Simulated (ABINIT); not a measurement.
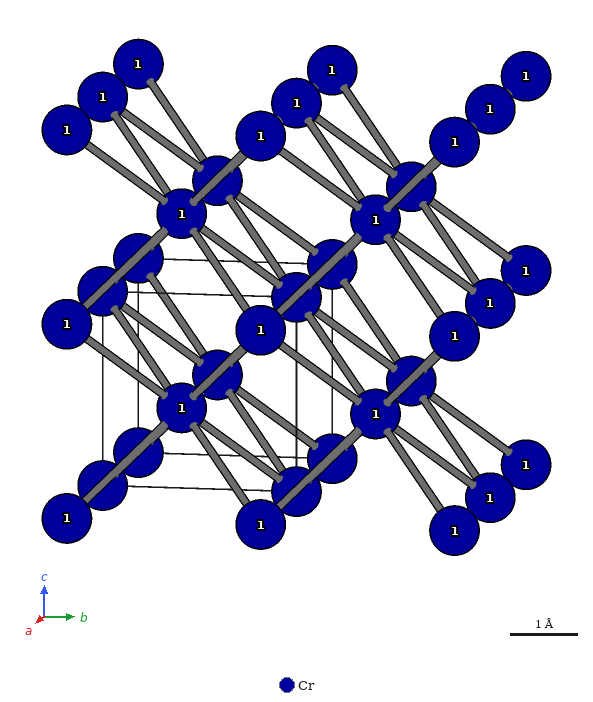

Figure 1. The starting structure (ball-and-stick view of the cell 2 times as large as that of the calculation, set on its symmetry axes, repeated 2 × 2 × 2, seen slightly off an axis; atoms are numbered from 1 in the order of the input). An atom can appear more than once, as a periodic image.

## Geometry relaxation, with input and output: Cr (part 1 of 2)

The run: geometry relaxation of Cr (Im-3m, 1 atom in the cell). Method and program: Kohn-Sham DFT of a periodic cell, PBEsol, PseudoDojo NC SR PBEsol v0.4.1 standard, spin-polarised (ABINIT 10.8.3).

The structure derives from a Materials Project entry.

### What the program printed
```
.Version 10.8.3 of ABINIT
 Symmetries : space group Im -3 m (#229); Bravais cI (body-center cubic)
================================================================================
 Values of the parameters that define the memory need of the present run
     intxc =       0    ionmov =       2      iscf =       7    lmnmax =       6
     lnmax =       6     mgfft =      36  mpssoang =       3    mqgrid =    3001
     natom =       1  nloc_mem =       1    nspden =       2   nspinor =       1
    nsppol =       2      nsym =      48    n1xccc =    2501    ntypat =       1
    occopt =       3   xclevel =       2
       mpw =        1730          nfft =       46656          nkpt =          35
================================================================================
================================================================================

--------------------------------------------------------------------------------
------------- Echo of variables that govern the present computation ------------
--------------------------------------------------------------------------------
 -outvars: echo values of preprocessed input variables --------
            acell      4.8587547043E+00  4.8587547043E+00  4.8587547043E+00 Bohr
              amu      5.19961000E+01
          chkprim           0
      chksymtnons           0
          dilatmx      1.08000000E+00
             ecut      4.70000000E+01 Hartree
           ecutsm      5.00000000E-01 Hartree
           ionmov           2
              ixc     -116133
         kptrlatt        9    0    0      0    9    0      0    0    9
          kptrlen      4.37287923E+01
            natom           1
            nband          12
            ngfft          36      36      36
             nkpt          35
           nspden           2
           nsppol           2
            nstep          80
             nsym          48
            ntime          50
           ntypat           1
           occopt           3
          optcell           2
           prtden           0
        prtebands           0
           prteig           0
            prtwf           0
            rprim     -5.7735026920E-01  5.7735026920E-01  5.7735026920E-01
                       5.7735026920E-01 -5.7735026920E-01  5.7735026920E-01
                       5.7735026920E-01  5.7735026920E-01 -5.7735026920E-01
          spgroup         229
           spinat      0.0000000000E+00  0.0000000000E+00  3.0000000000E+00
           tolmxf      2.00000000E-05
           tolsym      1.00000000E-06
           tolvrs      1.00000000E-12
           tsmear      1.83747000E-03 Hartree
            typat      1
            znucl       24.00000

================================================================================

 chkinp: Checking input parameters for consistency.

================================================================================
== DATASET  1 ==================================================================

--- !DatasetInfo
iteration_state: {dtset: 1, }
dimensions: {natom: 1, nkpt: 35, mband: 12, nsppol: 2, nspinor: 1, nspden: 2, mpw: 1730, }
cutoff_energies: {ecut:  47.0, pawecutdg:  -1.0, }
electrons: {nelect:   1.40000000E+01, charge:   0.00000000E+00, occopt:   3.00000000E+00, tsmear:   1.83747000E-03, }
meta: {optdriver: 0, ionmov: 2, optcell: 2, iscf: 7, paral_kgb: 0, }
...

 Real(R)+Recip(G) space primitive vectors, cartesian coordinates (Bohr,Bohr^-1):
 R(1)= -2.8052033  2.8052033  2.8052033  G(1)=  0.0000000  0.1782402  0.1782402
 R(2)=  2.8052033 -2.8052033  2.8052033  G(2)=  0.1782402  0.0000000  0.1782402
 R(3)=  2.8052033  2.8052033 -2.8052033  G(3)=  0.1782402  0.1782402  0.0000000
 Unit cell volume ucvol=  8.8298440E+01 bohr^3
 Angles (23,13,12)=  1.09471221E+02  1.09471221E+02  1.09471221E+02 degrees

 getcut: wavevector=  0.0000  0.0000  0.0000  ngfft=  36  36  36
         ecut(hartree)=     54.821   => boxcut(ratio)=   2.22300

 getcut : COMMENT -
  Note that boxcut > 2.2 ; recall that boxcut=Gcut(box)/Gcut(sphere) = 2
  is sufficient for exact treatment of convolution.
  Such a large boxcut is a waste : you could raise ecut
  e.g. ecut=   67.727464 Hartrees makes boxcut=2

--- Pseudopotential description ------------------------------------------------
- pspini: atom type   1  psp file is ./Cr.upf
  24.00000  14.00000  180301                  znucl, zion, pspdat
12 -116133 2 -1 1638                          pspcod,pspxc,lmax,lloc,mmax
     nproj     2     2     2

   2.41540608E+02                                ecore*ucvol(ha*bohr**3)
--------------------------------------------------------------------------------

================================================================================

=== [ionmov= 2] Broyden-Fletcher-Goldfarb-Shanno method (forces)
================================================================================

--- Iteration: ( 1/50) Internal Cycle: (1/1)
--------------------------------------------------------------------------------

---SELF-CONSISTENT-FIELD CONVERGENCE--------------------------------------------

--- !BeginCycle
iteration_state: {dtset: 1, itime: 1, icycle: 1, }
solver: {iscf: 7, nstep: 80, nline: 4, wfoptalg: 0, }
tolerances: {tolvrs: 1.00E-12, }
...

     iter   Etot(hartree)      deltaE(h)  residm     vres2   difmagsph maxmagsph
 ETOT  1  -88.731608565003    -8.873E+01 2.086E-01 1.461E+03 8.661E-01 8.661E-01
 ETOT  2  -88.664491222971     6.712E-02 4.569E-02 2.454E+03 9.188E-04 8.670E-01
 ETOT  3  -88.890454378556    -2.260E-01 7.893E-03 2.454E+01 5.134E-01 3.537E-01
 ETOT  4  -88.894599541165    -4.145E-03 7.121E-04 1.244E+00 2.287E-01 1.250E-01
 ETOT  5  -88.894890987240    -2.914E-04 6.142E-04 1.676E-01 6.813E-02 5.686E-02
 ETOT  6  -88.894889513129     1.474E-06 2.178E-04 1.537E-01 1.135E-04 5.698E-02
 ETOT  7  -88.894933889651    -4.438E-05 1.840E-04 1.069E-02 4.369E-02 1.329E-02
 ETOT  8  -88.894933745745     1.439E-07 6.538E-05 1.090E-02 4.888E-04 1.378E-02
 ETOT  9  -88.894936159627    -2.414E-06 5.583E-05 1.248E-03 7.868E-03 5.907E-03
 ETOT 10  -88.894936576953    -4.173E-07 1.972E-05 2.454E-04 7.452E-03 1.544E-03
 ETOT 11  -88.894936619563    -4.261E-08 1.679E-05 2.974E-06 1.205E-03 3.398E-04
 ETOT 12  -88.894936620930    -1.367E-09 5.869E-06 4.781E-09 3.381E-04 1.646E-06
 ETOT 13  -88.894936620928     2.075E-12 5.045E-06 6.388E-11 2.476E-06 8.304E-07
 ETOT 14  -88.894936620927     1.094E-12 1.764E-06 8.064E-13 6.604E-07 1.699E-07

 At SCF step   14       vres2   =  8.06E-13 < tolvrs=  1.00E-12 =>converged.

 Cartesian components of stress tensor (hartree/bohr^3)
  sigma(1 1)=  1.10113902E-03  sigma(3 2)=  0.00000000E+00
  sigma(2 2)=  1.10113902E-03  sigma(3 1)=  0.00000000E+00
  sigma(3 3)=  1.10113902E-03  sigma(2 1)=  0.00000000E+00

--- !ResultsGS
iteration_state: {dtset: 1, itime: 1, icycle: 1, }
comment   : Summary of ground state results
lattice_vectors:
- [ -2.8052033,   2.8052033,   2.8052033, ]
- [  2.8052033,  -2.8052033,   2.8052033, ]
- [  2.8052033,   2.8052033,  -2.8052033, ]
lattice_lengths: [   4.85875,    4.85875,    4.85875, ]
lattice_angles: [109.471, 109.471, 109.471, ] # degrees, (23, 13, 12)
lattice_volume:   8.8298440E+01
convergence: {deltae:  1.094E-12, res2:  8.064E-13, residm:  1.764E-06, diffor: null, }
etotal    :  -8.88949366E+01
entropy   :   0.00000000E+00
fermie    :   4.24680805E-01
cartesian_stress_tensor: # hartree/bohr^3
- [  1.10113902E-03,   0.00000000E+00,   0.00000000E+00, ]
- [  0.00000000E+00,   1.10113902E-03,   0.00000000E+00, ]
- [  0.00000000E+00,   0.00000000E+00,   1.10113902E-03, ]
pressure_GPa:  -3.2397E+01
xred      :
- [  0.0000E+00,   0.0000E+00,   0.0000E+00, Cr]
cartesian_forces: # hartree/bohr
- [ -0.00000000E+00,  -0.00000000E+00,  -0.00000000E+00, ]
force_length_stats: {min:   0.00000000E+00, max:   0.00000000E+00, mean:   0.00000000E+00, }
...

 Integrated electronic and magnetization densities in atomic spheres:
 ------------------------------------------------------------------------------------------------------------
 Radius=ratsph(iatom), smearing ratsm=  0.0000. Diff(up-dn)=approximate z local magnetic moment.
    Atom    Radius    up_density   dn_density  Total(up+dn)  Diff(up-dn)
    1 Cr   2.00000     5.863322     5.863321     11.726643     0.000000
 ------------------------------------------------------------------------------------------------------------
  Sum:                 5.863322     5.863321     11.726643     0.000000
 Total magnetization (from the atomic spheres):                0.000000
 Total magnetization (exact up - dn):                          0.000000

---OUTPUT-----------------------------------------------------------------------

 Cartesian coordinates (xcart) [bohr]
  0.00000000000000E+00  0.00000000000000E+00  0.00000000000000E+00
 Reduced coordinates (xred)
  0.00000000000000E+00  0.00000000000000E+00  0.00000000000000E+00
 Cartesian forces (fcart) [Ha/bohr]; max,rms= 0.00000E+00 0.00000E+00 (free atoms)
 -0.00000000000000E+00 -0.00000000000000E+00 -0.00000000000000E+00
 Gradient of E wrt nuclear positions in reduced coordinates (gred)
 -0.00000000000000E+00 -0.00000000000000E+00 -0.00000000000000E+00
 Scale of Primitive Cell (acell) [bohr]
  4.85875470430000E+00  4.85875470430000E+00  4.85875470430000E+00
 Real space primitive translations (rprimd) [bohr]
 -2.80520333650437E+00  2.80520333650437E+00  2.80520333650437E+00
  2.80520333650437E+00 -2.80520333650437E+00  2.80520333650437E+00
  2.80520333650437E+00  2.80520333650437E+00 -2.80520333650437E+00
 Unitary Cell Volume (ucvol) [Bohr^3]=  8.82984401721287E+01
 Angles (23,13,12)= [degrees]
  1.09471220634491E+02  1.09471220634491E+02  1.09471220634491E+02
 Lengths [Bohr]
  4.85875470438731E+00  4.85875470438731E+00  4.85875470438731E+00
 Stress tensor in cartesian coordinates (strten) [Ha/bohr^3]
  1.10113902254945E-03  0.00000000000000E+00  0.00000000000000E+00
  0.00000000000000E+00  1.10113902254944E-03  0.00000000000000E+00
  0.00000000000000E+00  0.00000000000000E+00  1.10113902254945E-03
 Total energy (etotal) [Ha]= -8.88949366209273E+01

--- Iteration: ( 2/50) Internal Cycle: (1/1)
--------------------------------------------------------------------------------

---SELF-CONSISTENT-FIELD CONVERGENCE--------------------------------------------

--- !BeginCycle
iteration_state: {dtset: 1, itime: 2, icycle: 1, }
solver: {iscf: 7, nstep: 80, nline: 4, wfoptalg: 0, }
tolerances: {tolvrs: 1.00E-12, }
...

     iter   Etot(hartree)      deltaE(h)  residm     vres2   difmagsph maxmagsph
 ETOT  1  -88.539235108340    -8.854E+01 9.339E-02 4.557E+03 1.209E-07 1.209E-07
 ETOT  2  -88.476829778132     6.241E-02 1.068E-03 5.736E+03 8.811E-08 3.282E-08
 ETOT  3  -88.901208536592    -4.244E-01 1.957E-02 7.896E+00 2.048E-08 5.330E-08
 ETOT  4  -88.901967099734    -7.586E-04 5.687E-04 7.839E-02 2.289E-08 3.041E-08
 ETOT  5  -88.901972082776    -4.983E-06 4.794E-06 2.361E-02 1.145E-08 1.896E-08
 ETOT  6  -88.901973937391    -1.855E-06 1.084E-06 1.476E-03 7.149E-09 1.181E-08
 ETOT  7  -88.901974058560    -1.212E-07 5.244E-08 2.462E-05 0.000E+00 0.000E+00
 ETOT  8  -88.901974060602    -2.042E-09 9.155E-09 5.830E-08 0.000E+00 0.000E+00
 ETOT  9  -88.901974060608    -6.366E-12 5.692E-10 6.088E-10 0.000E+00 0.000E+00
 ETOT 10  -88.901974060610    -1.521E-12 1.178E-10 4.890E-13 0.000E+00 0.000E+00

 At SCF step   10       vres2   =  4.89E-13 < tolvrs=  1.00E-12 =>converged.

 Cartesian components of stress tensor (hartree/bohr^3)
  sigma(1 1)=  5.00873485E-04  sigma(3 2)=  0.00000000E+00
  sigma(2 2)=  5.00873485E-04  sigma(3 1)=  0.00000000E+00
  sigma(3 3)=  5.00873485E-04  sigma(2 1)=  0.00000000E+00

--- !ResultsGS
iteration_state: {dtset: 1, itime: 2, icycle: 1, }
comment   : Summary of ground state results
lattice_vectors:
- [ -2.7125358,   2.7125358,   2.7125358, ]
- [  2.7125358,  -2.7125358,   2.7125358, ]
- [  2.7125358,   2.7125358,  -2.7125358, ]
lattice_lengths: [   4.69825,    4.69825,    4.69825, ]
lattice_angles: [109.471, 109.471, 109.471, ] # degrees, (23, 13, 12)
lattice_volume:   7.9833729E+01
convergence: {deltae: -1.521E-12, res2:  4.890E-13, residm:  1.178E-10, diffor: null, }
etotal    :  -8.89019741E+01
entropy   :   0.00000000E+00
fermie    :   4.82535834E-01
cartesian_stress_tensor: # hartree/bohr^3
- [  5.00873485E-04,   0.00000000E+00,   0.00000000E+00, ]
- [  0.00000000E+00,   5.00873485E-04,   0.00000000E+00, ]
- [  0.00000000E+00,   0.00000000E+00,   5.00873485E-04, ]
pressure_GPa:  -1.4736E+01
xred      :
- [  0.0000E+00,   0.0000E+00,   0.0000E+00, Cr]
cartesian_forces: # hartree/bohr
- [ -0.00000000E+00,  -0.00000000E+00,  -0.00000000E+00, ]
force_length_stats: {min:   0.00000000E+00, max:   0.00000000E+00, mean:   0.00000000E+00, }
...

 Integrated electronic and magnetization densities in atomic spheres:
 ------------------------------------------------------------------------------------------------------------
 Radius=ratsph(iatom), smearing ratsm=  0.0000. Diff(up-dn)=approximate z local magnetic moment.
    Atom    Radius    up_density   dn_density  Total(up+dn)  Diff(up-dn)
    1 Cr   2.00000     5.916874     5.916874     11.833748     0.000000
 ------------------------------------------------------------------------------------------------------------
  Sum:                 5.916874     5.916874     11.833748     0.000000
 Total magnetization (from the atomic spheres):                0.000000
 Total magnetization (exact up - dn):                          0.000000

---OUTPUT-----------------------------------------------------------------------

 Cartesian coordinates (xcart) [bohr]
  0.00000000000000E+00  0.00000000000000E+00  0.00000000000000E+00
 Reduced coordinates (xred)
  0.00000000000000E+00  0.00000000000000E+00  0.00000000000000E+00
 Cartesian forces (fcart) [Ha/bohr]; max,rms= 0.00000E+00 0.00000E+00 (free atoms)
 -0.00000000000000E+00 -0.00000000000000E+00 -0.00000000000000E+00
 Gradient of E wrt nuclear positions in reduced coordinates (gred)
 -0.00000000000000E+00 -0.00000000000000E+00 -0.00000000000000E+00
 Scale of Primitive Cell (acell) [bohr]
  4.69824977220741E+00  4.69824977220741E+00  4.69824977220740E+00
 Real space primitive translations (rprimd) [bohr]
 -2.71253577070405E+00  2.71253577070405E+00  2.71253577070405E+00
  2.71253577070405E+00 -2.71253577070405E+00  2.71253577070405E+00
  2.71253577070404E+00  2.71253577070404E+00 -2.71253577070404E+00
 Unitary Cell Volume (ucvol) [Bohr^3]=  7.98337286166796E+01
 Angles (23,13,12)= [degrees]
  1.09471220634491E+02  1.09471220634491E+02  1.09471220634491E+02
 Lengths [Bohr]
  4.69824977220741E+00  4.69824977220741E+00  4.69824977220740E+00
 Stress tensor in cartesian coordinates (strten) [Ha/bohr^3]
  5.00873485248153E-04  0.00000000000000E+00  0.00000000000000E+00
  0.00000000000000E+00  5.00873485248153E-04  0.00000000000000E+00
  0.00000000000000E+00  0.00000000000000E+00  5.00873485248098E-04
 Total energy (etotal) [Ha]= -8.89019740606098E+01

 Difference of energy with previous step (new-old):
           Absolute (Ha)=-7.03744E-03
           Relative     =-7.91627E-05

--- Iteration: ( 3/50) Internal Cycle: (1/1)
--------------------------------------------------------------------------------

---SELF-CONSISTENT-FIELD CONVERGENCE--------------------------------------------

--- !BeginCycle
iteration_state: {dtset: 1, itime: 3, icycle: 1, }
solver: {iscf: 7, nstep: 80, nline: 4, wfoptalg: 0, }
tolerances: {tolvrs: 1.00E-12, }
...

     iter   Etot(hartree)      deltaE(h)  residm     vres2   difmagsph maxmagsph
 ETOT  1  -88.740960733361    -8.874E+01 2.033E-02 2.150E+03 0.000E+00 0.000E+00
 ETOT  2  -88.714047520913     2.691E-02 4.193E-04 2.622E+03 0.000E+00 0.000E+00
 ETOT  3  -88.902943592261    -1.889E-01 9.028E-03 1.584E+00 0.000E+00 0.000E+00
 ETOT  4  -88.903084705466    -1.411E-04 1.686E-04 2.991E-02 0.000E+00 0.000E+00
 ETOT  5  -88.903086827019    -2.122E-06 6.390E-06 5.271E-03 0.000E+00 0.000E+00
 ETOT  6  -88.903087237280    -4.103E-07 6.994E-07 8.194E-05 0.000E+00 0.000E+00
 ETOT  7  -88.903087243730    -6.450E-09 6.292E-08 4.422E-07 0.000E+00 0.000E+00
 ETOT  8  -88.903087243764    -3.429E-11 1.107E-08 7.729E-10 0.000E+00 0.000E+00
 ETOT  9  -88.903087243763     1.123E-12 1.095E-09 2.423E-11 0.000E+00 0.000E+00
 ETOT 10  -88.903087243767    -3.951E-12 1.965E-10 1.025E-14 0.000E+00 0.000E+00
```

Hardware: 4 MPI ranks of Arm Neoverse V2. The command was `mpirun --bind-to none -np 4 abinit run.abi > log 2>&1`.
